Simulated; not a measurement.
**Magnetic state of MnHO2 from several starts**

A self-consistent run ends on one state, which hangs on the start. Several orders of MnHO2 are therefore started and their energies compared.

Main program and level: unnamed code; PBE; plane-wave spin-polarised DFT, collinear, default PAW files, self-consistent single point.

In doubt: warnings of the run leave room for a lower electronic state (step 2), so energies may not be the lowest and differences between runs may mislead.

## Step 1: The starting structure

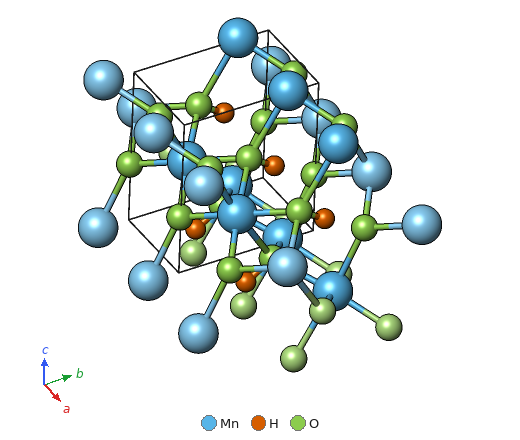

The cell as given, from a free direction (manganese blue, hydrogen orange, oxygen green). 2×1×1 cells are drawn. Some periodic images of atoms are drawn too.

As a file:

```cif
data_structure
_symmetry_space_group_name_H-M 'P 1'
_symmetry_Int_Tables_number 1
_cell_length_a 2.8930
_cell_length_b 4.4405
_cell_length_c 5.2371
_cell_angle_alpha 90.000
_cell_angle_beta 90.000
_cell_angle_gamma 90.000
_cell_volume 67.28
loop_
_atom_site_label
_atom_site_type_symbol
_atom_site_fract_x
_atom_site_fract_y
_atom_site_fract_z
_atom_site_occupancy
Mn1 Mn 0.50000 0.22746 0.51206 1
Mn2 Mn 0.00000 0.77254 0.01206 1
H3 H 0.50000 0.31085 0.02801 1
H4 H 0.00000 0.68915 0.52801 1
O5 O 0.50000 0.50374 0.13412 1
O6 O 0.50000 0.00760 0.87963 1
O7 O 0.00000 0.99240 0.37963 1
O8 O 0.00000 0.49626 0.63412 1
```

## Step 2: Order 1, typed as ferro ++

The density is converged from the given moments; the state reached depends on that start.

All moments start parallel, the simplest order.

input.yaml

```yaml
crystal:
  lattice:
    - [2.89297254, 0.0, 0.0]
    - [0.0, 4.4404790903, 0.0]
    - [0.0, 0.0, 5.2370976937]
  atoms:
    - { symbol: Mn, position: [0.5, 0.22746313, 0.51205833], spin: 4.5 }
    - { symbol: Mn, position: [0.0, 0.77253687, 0.01205833], spin: 4.5 }
    - { symbol: H, position: [0.5, 0.31085111, 0.0280094] }
    - { symbol: H, position: [0.0, 0.68914888, 0.5280094] }
    - { symbol: O, position: [0.5, 0.50373915, 0.13412394] }
    - { symbol: O, position: [0.5, 0.00760283, 0.87963403] }
    - { symbol: O, position: [0.0, 0.99239717, 0.37963403] }
    - { symbol: O, position: [0.0, 0.49626085, 0.63412394] }
magnetization:
  spin_polarized: true
kpoints:
  mp_grid: { grid: [8, 6, 4] }
hamiltonian:
  xc: pbe
scf:
  occupations: { method: fermi_dirac, width: 0.1 }
checkpoint:
  write: ground.run
  compress: false
  write_wavefunctions: false
  write_every: 100000
```

On the command line:

```console
dft run input.yaml --threads 4 --pin off --max-ram 8192MiB --backend cpu --events-out ev --progress --plain --runs-dir out
```

Numbers of over 12 decimals in the logs are rounded to 6 here.

What it wrote:

```text
Engine: dft, aarch64-unknown-linux-gnu
Pseudopotentials: kind: paw
Pseudopotential: Mn, paw, valence charge 15, recommended cutoff 420 eV (normal), Mn.paw
Pseudopotential: H, paw, valence charge 1, recommended cutoff 420 eV (normal), H.paw
Pseudopotential: O, paw, valence charge 6, recommended cutoff 420 eV (normal), O.paw
Functional definition: PBE
  parameter kappa = 0.804
  parameter beta = 0.066725
  exchange = pbe_x(kappa = kappa, mu = beta*pi^2/3)
  correlation = pbe_c(beta = beta)
Crystal: 8 atoms, lattice volume = 67.277 Å³
Basis set: ecut = 420 eV, 1307 PW (Γ)
Bands: 41, of which v1, the nominal top of the filled ones, is band 28 counted from 1 (27 counted from 0)
Symmetry: 4 space group operations
Space group: Pmn21 (ITA 31), of the structure as read, at distance tolerance 4.1e-5 Å
Magnetic group: BNS 31.123 (UNI 221), of the structure as read, at distance tolerance 4.1e-5 Å
k-points: 60 of 192 (time reversal used)
Non-local potential: Mn, projectors of the file, l = 0: 3, l = 1: 2, l = 2: 3, l = 3: 1
Non-local potential: H, projectors of the file, l = 0: 2, l = 1: 1
Non-local potential: O, projectors of the file, l = 0: 2, l = 1: 2, l = 2: 1
PAW form: soft (Blöchl's): semilocal exchange-correlation on the pseudo side does not see the compensation charge
PAW one-centre angular grid: Mn, 590 points (default); XC on 64 Gauss nodes
PAW one-centre angular grid: H, 110 points (default); XC on 64 Gauss nodes
PAW one-centre angular grid: O, 110 points (default); XC on 64 Gauss nodes
Initial density: superposition of atomic densities (chi_scale 0.1, normalization cell, long waves kept (reshape's long-wave potential 0.02 eV rms))
Starting moments: Σ|m| = 9 μB on 2 of 8 sites
Initial wavefunctions: pseudopotential atomic-orbital guess
Functional: x = pbe(κ = 0.804, μ = 0.219515), c = pbe(β = 0.066725)
SCF iter   1: F=—  HF=-10101.887567 eV  |F-HF|=—  |Δ(HF+E_count)|=         —  Δρ=8.69e-2 (↑7.59e-2 ↓8.69e-2)  dr2=1.46e1  dr2_m=4.61e-1  M=7.786 μB ∫|m|=7.943 μB  β_m=0.30  ethr=3.10e-3  ⟨swp⟩=5.2  Hψ=16946  notcnv=0  defer=71
Mixer restart at iter 1: flushing history
preconditioner: auto → Kerker (q_TF=auto, 2.646 Å⁻¹)  [metal: Δε(μ)=0.024 eV  Ē_g=13.366 eV  σ=0.100 eV  W_gap=0.06  n_scr=20 (ndim 8)  ℏωp=28.6 eV  f_vac=0.000  D(μ)=1.54/eV (n_scr^D=8)]
spin=Collinear: Kerker preconditioning applied to the charge; magnetization (m = ρ↑ − ρ↓) channel mixes plain (no charge-response kernel on spin).
SCF iter   2: F=—  HF=-10101.096226 eV  |F-HF|=—  |Δ(HF+E_count)|=   7.91e-1  Δρ=4.55e-2 (↑3.92e-2 ↓4.55e-2)  dr2=4.10e0  dr2_m=2.82e-1  M=7.910 μB ∫|m|=8.028 μB  β_m=0.42  ethr=3.10e-3  ⟨swp⟩=2.6  Hψ=10512  notcnv=0  defer=384
SCF iter   3: F=—  HF=-10100.589913 eV  |F-HF|=—  |Δ(HF+E_count)|=   5.06e-1  Δρ=2.21e-2 (↑1.91e-2 ↓2.21e-2)  dr2=1.02e0  dr2_m=9.76e-2  M=7.918 μB ∫|m|=8.006 μB  β_m=0.62  ethr=3.10e-3  ⟨swp⟩=2.9  Hψ=9033  notcnv=0  defer=379
SCF iter   4: F=—  HF=-10100.332804 eV  |F-HF|=—  |Δ(HF+E_count)|=   2.57e-1  Δρ=8.69e-3 (↑8.69e-3 ↓7.03e-3)  dr2=1.49e-1  dr2_m=1.14e-3  M=7.937 μB ∫|m|=8.004 μB  β_m=0.71  ethr=1.82e-3  ⟨swp⟩=2.8  Hψ=9220  notcnv=0  defer=375
SCF iter   5: F=—  HF=-10100.362825 eV  |F-HF|=—  |Δ(HF+E_count)|=   3.00e-2  Δρ=4.90e-3 (↑3.83e-3 ↓4.90e-3)  dr2=3.91e-2  dr2_m=9.01e-4  M=7.941 μB ∫|m|=8.011 μB  β_m=0.84  ethr=2.67e-4  ⟨swp⟩=2.8  Hψ=8071  notcnv=0  defer=378
SCF iter   6: F=—  HF=-10100.374244 eV  |F-HF|=—  |Δ(HF+E_count)|=   1.14e-2  Δρ=2.24e-3 (↑2.24e-3 ↓2.13e-3)  dr2=1.24e-2  dr2_m=2.31e-4  M=7.942 μB ∫|m|=8.013 μB  β_m=0.79  ethr=6.98e-5  ⟨swp⟩=2.0  Hψ=8452  notcnv=0  defer=378
SCF iter   7: F=—  HF=-10100.374487 eV  |F-HF|=—  |Δ(HF+E_count)|=   2.43e-4  Δρ=1.06e-3 (↑1.06e-3 ↓6.38e-4)  dr2=1.70e-3  dr2_m=5.04e-5  M=7.941 μB ∫|m|=8.014 μB  β_m=0.90  ethr=2.21e-5  ⟨swp⟩=2.4  Hψ=7189  notcnv=0  defer=376
SCF iter   8: F=—  HF=-10100.375065 eV  |F-HF|=—  |Δ(HF+E_count)|=   5.78e-4  Δρ=2.84e-4 (↑2.20e-4 ↓2.84e-4)  dr2=1.34e-4  dr2_m=2.02e-5  M=7.940 μB ∫|m|=8.012 μB  β_m=0.95  ethr=3.04e-6  ⟨swp⟩=2.2  Hψ=7330  notcnv=0  defer=374
SCF iter   9: F=—  HF=-10100.375118 eV  |F-HF|=—  |Δ(HF+E_count)|=   5.30e-5  Δρ=7.28e-5 (↑6.08e-5 ↓7.28e-5)  dr2=1.92e-5  dr2_m=1.30e-7  M=7.940 μB ∫|m|=8.013 μB  β_m=0.97  ethr=2.39e-7  ⟨swp⟩=2.1  Hψ=6674  notcnv=0  defer=374
SCF iter  10: F=—  HF=-10100.375125 eV  |F-HF|=—  |Δ(HF+E_count)|=   6.64e-6  Δρ=4.40e-5 (↑3.92e-5 ↓4.40e-5)  dr2=4.54e-6  dr2_m=2.08e-8  M=7.940 μB ∫|m|=8.013 μB  β_m=0.95  ethr=3.43e-8  ⟨swp⟩=2.3  Hψ=7438  notcnv=0  defer=374
SCF iter  11: F=—  HF=-10100.375125 eV  |F-HF|=—  |Δ(HF+E_count)|=   4.77e-7  Δρ=2.35e-5 (↑2.35e-5 ↓2.05e-5)  dr2=1.17e-6  dr2_m=7.60e-9  M=7.940 μB ∫|m|=8.013 μB  β_m=0.89  ethr=8.10e-9  ⟨swp⟩=2.0  Hψ=7166  notcnv=0  defer=374
SCF iter  12: F=—  HF=-10100.375125 eV  |F-HF|=—  |Δ(HF+E_count)|=   2.27e-8  Δρ=4.16e-6 (↑4.16e-6 ↓3.93e-6)  dr2=7.60e-8  dr2_m=4.80e-10  M=7.940 μB ∫|m|=8.013 μB  β_m=0.95  ethr=2.08e-9  ⟨swp⟩=2.1  Hψ=6569  notcnv=0  defer=374
SCF iter  13: F=-10100.375125 eV  HF=-10100.375125 eV  |F-HF|=1.72e-9  |Δ(HF+E_count)|=   2.45e-8  Δρ=1.39e-6 (↑1.39e-6 ↓1.35e-6)  dr2=8.55e-9  dr2_m=1.35e-11  M=7.940 μB ∫|m|=8.013 μB  ethr=1.36e-10  ⟨swp⟩=1.0  Hψ=12128  notcnv=0
SCF 1 converged in 13 iterations: F = -10100.375125 eV  dr2 = 8.55e-9
  greatest PAW one-centre occupation: 1.002 electrons in one spin orbital (limit 2), on the Mn atom at site 1 (counted from 0), in its partial waves of l = 1
WARN: an SCF from antiferromagnetic starting moments (-4.50, 4.50, 0.00, 0.00, 0.00, 0.00, 0.00, 0.00 Bohr magnetons, atom by atom) was not made, by what the run has read of turns of its moments that order reads lower: the deck asks for what bars it, or types moments that do (magnetization.spin_polarized, in the input reference, names some of the keys), or the run goes by scf.lower_state_search: light, the default, which as a rule tries one only behind a close that has lost an order of both signs, or on which an open d or half-filled 4f shell of a PAW file has lost a moment that was set nearer to Hund's than to what is left; [rest of the remark cut]
SCF converged after 13 iterations
Magnetization: 7.9403 μB (31.9702 up, 24.0298 down)
Absolute magnetization: 8.0184 μB (∫|ρ↑−ρ↓|, with the PAW one-centre terms)
Spin contamination: 0.0660 ħ² per cell (⟨S²⟩ above its minimum at these occupations)
Per-site moments (μB) at R_I (Å): [(3.211029, 0.789463), (3.211029, 0.789463), (0.00553299, 0.421166), (0.00553299, 0.421166), (0.026152, 0.421166), (0.074789, 0.641310), (0.074789, 0.641310), (0.026152, 0.421166)]
Free energy (F): -10100.375125 eV
Harris-Foulkes:  -10100.375125 eV  (|F-HF|=1.72e-9)
Internal energy: -10100.342551 eV  (E = F + TS)
E sigma→0 (E₀):  -10100.358838 eV
Entropy (-TS):   -0.032575 eV (-4.072 meV/atom)
Fermi energy:    10.362601 eV
--- Per-component energies (eV) ---
  E_band       = -650.511830
  E_kinetic    = 1325.919486
  E_local      = -5863.455266  (includes V_loc(G=0)·N_el)
  E_nonlocal   = 686.956053
  E_hartree    = 2313.756467
  E_xc         = -536.936265
  E_vxc        = -686.189810  (∫ρ·V_xc dr)
  E_paw        = -3235.331415  (= ΣΔE_a)
  E_vpaw       = -741.260048  (= ΣTr[D̂ρ^β])
  E_aug_tail   = 0.007748  (compensation charges beyond the density's cutoff)
  E_ewald      = -4791.259360
  E_smearing   = -0.032575  (= −TS)
  E_closure    = -0.000000  (closes the sum)
  Σ components = -10100.375125   (vs F -10100.375125, Δ=0.00e0)
```

Elapsed: 8.6 s, on 4 threads of Arm Neoverse V2, shared host; peak memory 0.49 GiB; 33 s of CPU time.

Site moment by atom:

| atom | site moment (μB) |
| --- | --- |
| Mn1 | 3.21 |
| Mn2 | 3.21 |
| H3 | 0.01 |
| H4 | 0.01 |
| O5 | 0.03 |
| O6 | 0.07 |
| O7 | 0.07 |
| O8 | 0.03 |

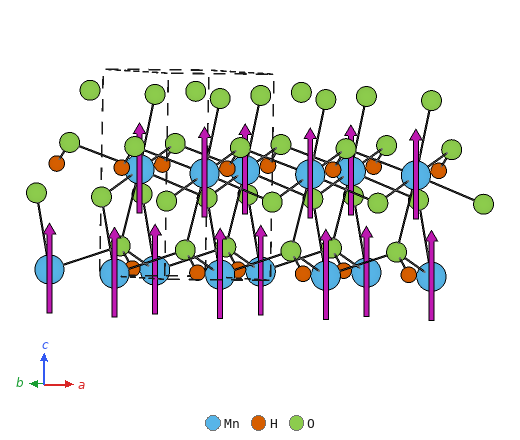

Site moment as arrows, the longest 3.21 μB. Up and down stand for the sign. Arrows give size and sign along the axis of quantisation, drawn up and down the page. Bonds to atoms that aren't drawn are left out. 3×2×1 cells are drawn. Some periodic images of atoms are drawn too.

The run ends ferromagnetic, with moments up to 3.21 μB.

## Step 3: Run 2 (antiferro q=(1/2,1/2,0) +−+−)

Wavevectors q are in fractions of the reciprocal vectors of the first cell as typed.

Now an order with opposed moments, at the same cutoff and smearing.

The cell is doubled to 16 atoms to hold this order.

input.yaml

```yaml
crystal:
  lattice:
    - [5.78594508, 0.0, 0.0]
    - [2.89297254, 4.4404790903, 0.0]
    - [0.0, 0.0, 5.2370976937]
  atoms:
    - { symbol: Mn, position: [0.136268435, 0.22746313, 0.51205833], spin: 4.5 }
    - { symbol: Mn, position: [0.636268435, 0.22746313, 0.51205833], spin: -4.5 }
    - { symbol: Mn, position: [0.613731565, 0.77253687, 0.01205833], spin: 4.5 }
    - { symbol: Mn, position: [0.113731565, 0.77253687, 0.01205833], spin: -4.5 }
    - { symbol: H, position: [0.094574445, 0.31085111, 0.0280094] }
    - { symbol: H, position: [0.594574445, 0.31085111, 0.0280094] }
    - { symbol: H, position: [0.65542556, 0.68914888, 0.5280094] }
    - { symbol: H, position: [0.15542556, 0.68914888, 0.5280094] }
    - { symbol: O, position: [0.998130425, 0.50373915, 0.13412394] }
    - { symbol: O, position: [0.498130425, 0.50373915, 0.13412394] }
    - { symbol: O, position: [0.246198585, 0.00760283, 0.87963403] }
    - { symbol: O, position: [0.746198585, 0.00760283, 0.87963403] }
    - { symbol: O, position: [0.503801415, 0.99239717, 0.37963403] }
    - { symbol: O, position: [0.003801415, 0.99239717, 0.37963403] }
    - { symbol: O, position: [0.751869575, 0.49626085, 0.63412394] }
    - { symbol: O, position: [0.251869575, 0.49626085, 0.63412394] }
magnetization:
  spin_polarized: true
kpoints:
  mp_grid: { grid: [5, 5, 4] }
hamiltonian:
  xc: pbe
scf:
  occupations: { method: fermi_dirac, width: 0.1 }
checkpoint:
  write: ground.run
  compress: false
  write_wavefunctions: false
  write_every: 100000
```

What it wrote:

```text
[...]
Crystal: 16 atoms, lattice volume = 134.553 Å³
Basis set: ecut = 420 eV, 2635 PW (Γ)
Bands: 81, of which v1, the nominal top of the filled ones, is band 56 counted from 1 (55 counted from 0)
Symmetry: 2 space group operations
[...]
k-points: 39 of 100 (time reversal used)
[...]
Starting moments: Σ|m| = 18 μB on 4 of 16 sites
Starting magnetic order: antiferromagnet; a translation exchanges its spin sublattices: spin-degenerate at every k-point
[...]
SCF iter   1: F=—  HF=-20203.979723 eV  |F-HF|=—  |Δ(HF+E_count)|=         —  Δρ=8.59e-2 (↑8.59e-2 ↓8.59e-2)  dr2=3.11e1  dr2_m=1.43e0  M=0.000 μB ∫|m|=15.108 μB  β_m=0.30  ethr=3.10e-3  ⟨swp⟩=5.1  Hψ=10769  notcnv=0  defer=36
[...]
spin=Collinear: Resta preconditioning applied to the charge; magnetization (m = ρ↑ − ρ↓) channel mixes plain (no charge-response kernel on spin).
SCF iter   2: F=—  HF=-20202.247731 eV  |F-HF|=—  |Δ(HF+E_count)|=    1.73e0  Δρ=4.24e-2 (↑4.24e-2 ↓4.24e-2)  dr2=6.06e0  dr2_m=9.08e-1  M=0.000 μB ∫|m|=15.307 μB  β_m=0.39  ethr=3.10e-3  ⟨swp⟩=3.0  Hψ=6785  notcnv=0  defer=349
[...]
SCF iter  12: F=-20201.173845 eV  HF=-20201.173845 eV  |F-HF|=1.10e-8  |Δ(HF+E_count)|=   2.40e-8  Δρ=1.76e-6 (↑1.76e-6 ↓1.76e-6)  dr2=1.26e-8  dr2_m=1.90e-10  M=0.000 μB ∫|m|=15.152 μB  ethr=8.93e-11  ⟨swp⟩=1.0  Hψ=6474  notcnv=0
SCF 1 converged in 12 iterations: F = -20201.173845 eV  dr2 = 1.26e-8
[...]
SCF converged after 12 iterations
Magnetization: 0.0000 μB (56.0000 up, 56.0000 down)
Absolute magnetization: 15.1783 μB (∫|ρ↑−ρ↓|, with the PAW one-centre terms)
[...]
Per-site moments (μB) at R_I (Å): [(3.079190, 0.789463), (-3.079190, 0.789463), (3.079190, 0.789463), (-3.079190, 0.789463), (8.48411994993485e-6, 0.421166), (-8.484119949969921e-6, 0.421166), (8.48411994992241e-6, 0.421166), (-8.484119949992024e-6, 0.421166), (0.014722, 0.421166), (-0.014722, 0.421166), (0.033238, 0.641310), (-0.033238, 0.641310), (0.033238, 0.641310), (-0.033238, 0.641310), (0.014722, 0.421166), (-0.014722, 0.421166)]
Free energy (F): -20201.173845 eV
[...]
Internal energy: -20201.160804 eV  (E = F + TS)
E sigma→0 (E₀):  -20201.167324 eV
Entropy (-TS):   -0.013041 eV (-0.815 meV/atom)
Fermi energy:    10.058702 eV
[...]
```

Wall time 17 s (4 threads); peak memory 0.85 GiB.

Site moment by atom:

| atom | site moment (μB) |
| --- | --- |
| Mn1 | 3.08 |
| Mn2 | -3.08 |
| Mn3 | 3.08 |
| Mn4 | -3.08 |
| H5 | 0.00 |
| H6 | 0.00 |
| H7 | 0.00 |
| H8 | 0.00 |
| O9 | 0.01 |
| O10 | -0.01 |
| O11 | 0.03 |
| O12 | -0.03 |
| O13 | 0.03 |
| O14 | -0.03 |
| O15 | 0.01 |
| O16 | -0.01 |

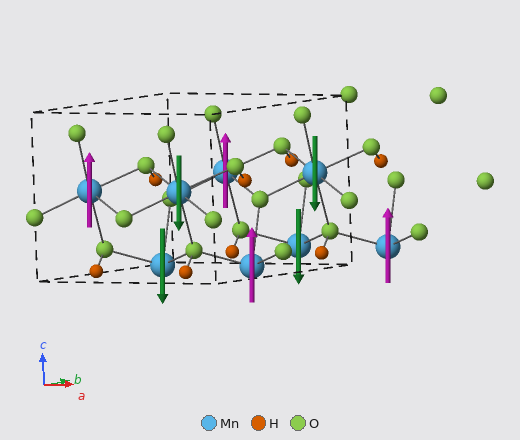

Site moment as arrows, the longest 3.08 μB. Up and down stand for the sign. Arrows give size and sign along the axis of quantisation, drawn up and down the page. The two directions have two colours. Bonds to atoms that aren't drawn are left out. 1×2×1 cells are drawn. Some periodic images of atoms are drawn too.

The run ends antiferromagnetic, with moments up to 3.08 μB, 26.5 meV an atom below the first run in free energy.

## Step 4: Order 3, typed as antiferro +−

A self-consistent run from these starting moments shows which magnetic state they lead to.

input.yaml, the sections that differ from step 3:

```yaml
crystal:
  lattice:
    - [2.89297254, 0.0, 0.0]
    - [0.0, 4.4404790903, 0.0]
    - [0.0, 0.0, 5.2370976937]
  atoms:
    - { symbol: Mn, position: [0.5, 0.22746313, 0.51205833], spin: 4.5 }
    - { symbol: Mn, position: [0.0, 0.77253687, 0.01205833], spin: -4.5 }
    - { symbol: H, position: [0.5, 0.31085111, 0.0280094] }
    - { symbol: H, position: [0.0, 0.68914888, 0.5280094] }
    - { symbol: O, position: [0.5, 0.50373915, 0.13412394] }
    - { symbol: O, position: [0.5, 0.00760283, 0.87963403] }
    - { symbol: O, position: [0.0, 0.99239717, 0.37963403] }
    - { symbol: O, position: [0.0, 0.49626085, 0.63412394] }
kpoints:
  mp_grid: { grid: [8, 6, 4] }
# magnetization, hamiltonian, scf, checkpoint: as in step 3
```

What it wrote:

```text
[...]
Crystal: 8 atoms, lattice volume = 67.277 Å³
Basis set: ecut = 420 eV, 1307 PW (Γ)
Bands: 41, of which v1, the nominal top of the filled ones, is band 28 counted from 1 (27 counted from 0)
Symmetry: 2 space group operations
[...]
k-points: 70 of 192 (time reversal used)
[...]
Starting moments: Σ|m| = 9 μB on 2 of 8 sites
[...]
Per-site moments (μB) at R_I (Å): [(3.036769, 0.789463), (-3.036770, 0.789463), (-0.00468812, 0.421166), (0.00468809, 0.421166), (0.00732367, 0.421166), (0.000193279, 0.641310), (-0.000195658, 0.641310), (-0.00732436, 0.421166)]
Free energy (F): -10100.514333 eV
[...]
Internal energy: -10100.502723 eV  (E = F + TS)
E sigma→0 (E₀):  -10100.508528 eV
Entropy (-TS):   -0.011611 eV (-1.451 meV/atom)
Fermi energy:    9.956559 eV
[...]
[key lines of the parts left out:]
SCF converged after 14 iterations
Magnetization: -0.0000 μB (28.0000 up, 28.0000 down)
```

It took 11 s on 4 threads; peak memory 0.55 GiB.

Site moment by atom:

| atom | site moment (μB) |
| --- | --- |
| Mn1 | 3.04 |
| Mn2 | -3.04 |
| H3 | 0.00 |
| H4 | 0.00 |
| O5 | 0.01 |
| O6 | 0.00 |
| O7 | 0.00 |
| O8 | -0.01 |

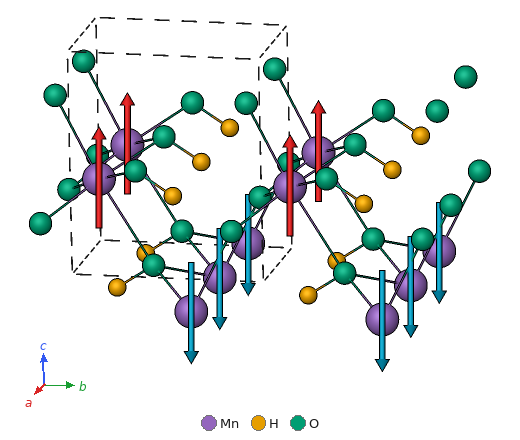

Site moment as arrows, the longest 3.04 μB. Up and down stand for the sign. Arrows give size and sign along the axis of quantisation, drawn up and down the page. The two directions have two colours. Bonds to atoms that aren't drawn are left out. 2×2×1 cells are drawn. Some periodic images of atoms are drawn too.

The run ends antiferromagnetic, with moments up to 3.04 μB, 17.4 meV an atom below the first run in free energy.

(Part 1 of 2 ends here.)

[Logs and program files are shortened in this print: banners, set-up blocks, solver, clock and traceback lines can be left out without a mark of their own.]

[Logs are printed without paths, hosts, clocks, repeated set-up lines and the standing remarks that a program may print on its own settings, such as how far it seeks lower states.]

[Hosts, paths, dates, database ids (printed as entryN), source tags and the programs' standing remarks are cut or masked in the printed files.]

[Where a cell is said to come from a database of computed structures, the database is the Materials Project.]
